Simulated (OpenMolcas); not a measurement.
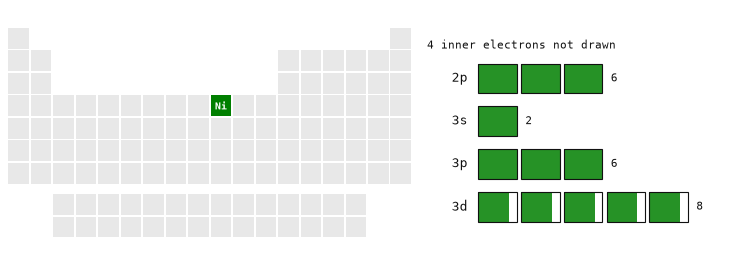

*Left, the place of nickel in the periodic table; right, the outer shells of the leading configuration of the lowest level: a box for each of the 2l + 1 orbitals, shaded by the share of the shell that is filled, with the electron count at the right.*

## Ni²⁺: multiconfigurational calculation

Ni²⁺, among 2 point charges of −2 e at 1.6 Å, linear (D∞h), whose field is part of the energies. Computed at this level: state-averaged SS-CASPT2, IPEA shift 0.25, imaginary shift 0.1 hartree, closed shells 3s 3p correlated, active space 8 electrons in the shell 3d, basis ANO-RCC-VDZP, DKH2 scalar Hamiltonian, spin-orbit coupling by RASSI with atomic mean-field integrals (OpenMolcas).

Input file:
```
&GATEWAY
Coord
1

Ni 0.0 0.0 0.0
Basis=ANO-RCC-VDZP
Group=XYZ
NoMove
AngMom=0.0 0.0 0.0
AMFI
XField
1 Angstrom 0
0.000000 0.000000 1.600000 -2.000000
&SEWARD
&RASSCF
FileOrb=start.orb
Symmetry=1
Spin=3
nActEl=8 0 0
Inactive=3 6
Ras2=5 0
CIRoot=10 10 1
SDav=10
CIMx=300
Iter=120 100
PrWF=0.3
OrbListing=Nothing
MaxOrb=0
>>> COPY $Project.JobIph JOB001
&RASSCF
FileOrb=start.orb
Symmetry=1
Spin=1
nActEl=8 0 0
Inactive=3 6
Ras2=5 0
CIRoot=15 15 1
SDav=15
CIMx=300
Iter=120 100
PrWF=0.3
OrbListing=Nothing
MaxOrb=0
>>> COPY $Project.JobIph JOB002
&RASSI
NrOfJobIphs=2 10 15
1 2 3 4 5 6 7 8 9 10
1 2 3 4 5 6 7 8 9 10 11 12 13 14 15
IphNames
JOB001
JOB002
EJob
SpinOrbit
DIPRint=1.0
SOCoupling=1000.0
Subsets=2
Property=9
'ANGMOM' 1 'ANGMOM' 2 'ANGMOM' 3 'MLTPL  1' 1 'MLTPL  1' 2 'MLTPL  1' 3
'AMFI' 1 'AMFI' 2 'AMFI' 3
SOProperty=3
'ANGMOM' 1 'ANGMOM' 2 'ANGMOM' 3
>>> COPY JOB001 $Project.JobIph
&CASPT2
Multistate=10 1 2 3 4 5 6 7 8 9 10
NoMult
Frozen=2 3
IPEA=0.25
Imaginary=0.1
MaxIter=60
WThr=0.0 0.3 0.05
PrWF=0.5
NoMix
>>> COPY JOB002 $Project.JobIph
&CASPT2
Multistate=15 1 2 3 4 5 6 7 8 9 10 11 12 13 14 15
NoMult
Frozen=2 3
IPEA=0.25
Imaginary=0.1
MaxIter=60
WThr=0.0 0.3 0.05
PrWF=0.5
NoMix
```

The file start.orb holds starting orbitals from an earlier step. A driver script formed the levels outside the program, from RASSI's spin-orbit matrix and the CASPT2 energies (for multi-state variants, the effective Hamiltonian), averaged over the components of each term or state. The log and the time are those of the CASPT2 step.

Run as:
```bash
OMP_NUM_THREADS=1 MOLCAS_MEM=1689 MOLCAS_PROJECT=a pymolcas a.inp > a.log  # once for each step of the input, in one work folder
```

Log (extracts):
```
--- CASPT2 ---
Orbital specifications:
      -----------------------

      Symmetry species                           1   2
                                                ag  au
      Frozen orbitals                            2   3
      Inactive orbitals                          1   3
      Active orbitals                            5   0
      Secondary orbitals                         7  13
      Deleted orbitals                           0   0
      Number of basis functions                 15  19
Type of calculation                        SS-CASPT2
      Fock operator                              state-specific
      IPEA shift                                 0.25
      Real shift                                 0.00
      Imaginary shift                            0.10
      The input orbitals will be transformed to quasi-canonical
Reference energy:       -1520.9299026438
      E2 (Non-variational):      -0.4922557368
      Shift correction:          -0.0001929575
      E2 (Variational):          -0.4924486943
      Total energy:           -1521.4223513380
      Residual norm:              0.0000004768
      Reference weight:           0.92377
      Contributions to the CASPT2 correlation energy
      Active & Virtual Only:         -0.2533181916
      One Inactive Excited:          -0.1831387162
      Two Inactive Excited:          -0.0557988290
Reference energy:       -1520.9286760303
      E2 (Non-variational):      -0.4844739660
      Shift correction:          -0.0002734166
      E2 (Variational):          -0.4847473827
      Total energy:           -1521.4134234130
      Residual norm:              0.0000003493
      Reference weight:           0.92446
      Contributions to the CASPT2 correlation energy
      Active & Virtual Only:         -0.2470374711
      One Inactive Excited:          -0.1813583933
      Two Inactive Excited:          -0.0560781017
::    CASPT2 Root  1     Total energy:  -1521.42235134
::    CASPT2 Root  2     Total energy:  -1521.41342341
::    CASPT2 Root  3     Total energy:  -1521.41342341
::    CASPT2 Root  4     Total energy:  -1521.37040260
::    CASPT2 Root  5     Total energy:  -1521.37040270
::    CASPT2 Root  6     Total energy:  -1521.37382980
::    CASPT2 Root  7     Total energy:  -1521.37382940
::    CASPT2 Root  8     Total energy:  -1521.32550339
::    CASPT2 Root  9     Total energy:  -1521.32550339
::    CASPT2 Root 10     Total energy:  -1521.24188313
--- CASPT2 ---
Orbital specifications:
      -----------------------

      Symmetry species                           1   2
                                                ag  au
      Frozen orbitals                            2   3
      Inactive orbitals                          1   3
      Active orbitals                            5   0
      Secondary orbitals                         7  13
      Deleted orbitals                           0   0
      Number of basis functions                 15  19
Type of calculation                        SS-CASPT2
      Fock operator                              state-specific
      IPEA shift                                 0.25
      Real shift                                 0.00
      Imaginary shift                            0.10
      The input orbitals will be transformed to quasi-canonical
Reference energy:       -1520.8687324388
      E2 (Non-variational):      -0.4714212019
      Shift correction:          -0.0001332882
      E2 (Variational):          -0.4715544900
      Total energy:           -1521.3402869289
      Residual norm:              0.0000001213
      Reference weight:           0.93354
      Contributions to the CASPT2 correlation energy
      Active & Virtual Only:         -0.2373134983
      One Inactive Excited:          -0.1767521397
      Two Inactive Excited:          -0.0573555638
Reference energy:       -1520.8565931415
      E2 (Non-variational):      -0.4885080574
      Shift correction:          -0.0002127310
      E2 (Variational):          -0.4887207883
      Total energy:           -1521.3453139298
      Residual norm:              0.0000003691
      Reference weight:           0.92611
      Contributions to the CASPT2 correlation energy
      Active & Virtual Only:         -0.2473850598
      One Inactive Excited:          -0.1833786282
      Two Inactive Excited:          -0.0577443694
::    CASPT2 Root  1     Total energy:  -1521.34028693
::    CASPT2 Root  2     Total energy:  -1521.34531393
::    CASPT2 Root  3     Total energy:  -1521.34531392
::    CASPT2 Root  4     Total energy:  -1521.35874167
::    CASPT2 Root  5     Total energy:  -1521.35874159
::    CASPT2 Root  6     Total energy:  -1521.31325999
::    CASPT2 Root  7     Total energy:  -1521.29507545
::    CASPT2 Root  8     Total energy:  -1521.29507549
::    CASPT2 Root  9     Total energy:  -1521.30475739
::    CASPT2 Root 10     Total energy:  -1521.30475739
::    CASPT2 Root 11     Total energy:  -1521.27037015
::    CASPT2 Root 12     Total energy:  -1521.27037015
::    CASPT2 Root 13     Total energy:  -1521.20632371
::    CASPT2 Root 14     Total energy:  -1521.20628544
::    CASPT2 Root 15     Total energy:  -1521.13446758
```

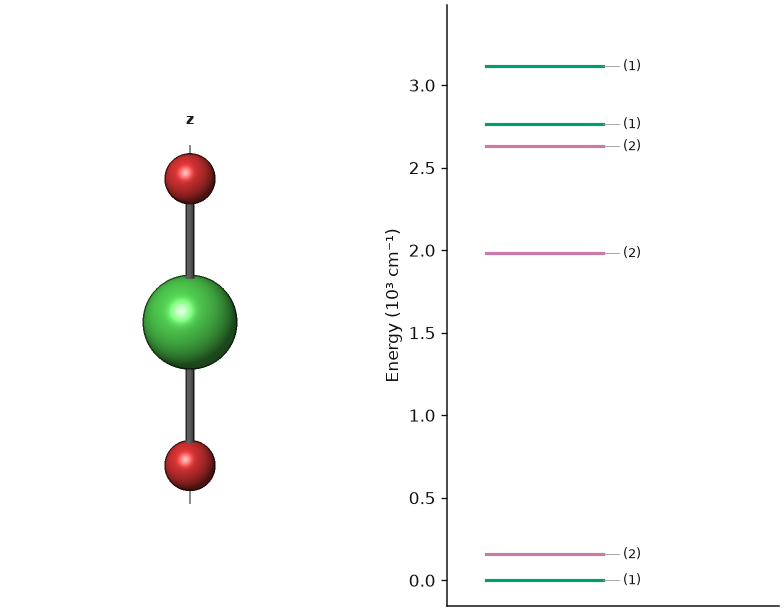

*Ni²⁺ (3d⁸) among 2 point charges of −2 e at 1.6 Å, arranged as: linear (D∞h), with its levels. Labels give the representation in O, Td, D4 or D3 as the site allows (double group for half-integer spin) where it could be assigned and, in brackets, the degeneracy; spin-free states, where drawn, share the zero of the spin-orbit levels.*

The ground level is non-degenerate, 100 % from states of spin multiplicity 3. The next level lies at 158 cm⁻¹.

Key numbers:

- outcome: converged
- energy of the lowest spin-free term: −1521.42235 hartree
- energy of the lowest spin-orbit level: −1521.42444 hartree
- CASPT2 correlation energy: −0.4924 hartree
- largest spread among components of a term: 8.4 cm⁻¹
- lowest reference weight: 0.916
- hardware: 1 CPU thread, shared host
- wall time: 1.7 s

Notes:

To bear in mind: point charges lack covalency, field too small at true ligand charges.
